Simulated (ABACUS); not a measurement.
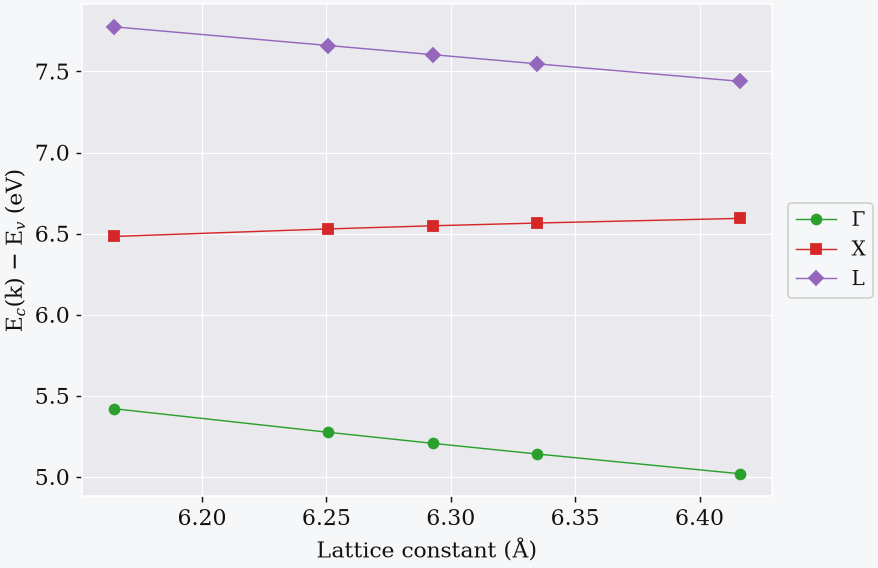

Lowest conduction level at each named k point, counted from the valence-band top at Γ.

System: rocksalt KCl, space group Fm-3m, 2 atoms in the primitive cell. The cell is scaled uniformly. ABACUS 3.10.1; PW91, SPMS ONCV 1.0 PBE, no spin polarisation, no spin-orbit coupling, 6×6×6 k mesh, 1007 eV cutoff.

How does each level move from a = 6.164 Å to a = 6.416 Å?

Answer. Γ falls by 0.40 eV, X rises by 0.11 eV and L falls by 0.34 eV.

What are the deformation potentials dE/d ln V?

Answer. Straight lines against ln V have slopes of −3.3 eV at Γ, +0.9 eV at X and −2.8 eV at L.

Which of these conduction levels is lowest, and does that change?

Answer. The lowest is the one at Γ, over the whole range, so among these points the gap stays direct.

The values:
```
       cell  Γ (eV)  X (eV)  L (eV)
a = 6.164 Å    5.42    6.48    7.78
a = 6.251 Å    5.27    6.53    7.66
a = 6.293 Å    5.21    6.55    7.60
a = 6.335 Å    5.14    6.57    7.55
a = 6.416 Å    5.02    6.59    7.44
```

The potentials were made for another functional. LDA, GGA and most meta-GGA functionals understate gaps.

Wall time of the runs with 2 atoms in the input: PW91 equation of state (4 runs), 4.1 to 4.6 s each; PW91 band structure, 5.8 s. They ran on 4 MPI ranks of Intel Xeon Platinum 8559C (Emerald Rapids). Each time covers all that its run computed. The hosts were shared with other jobs.
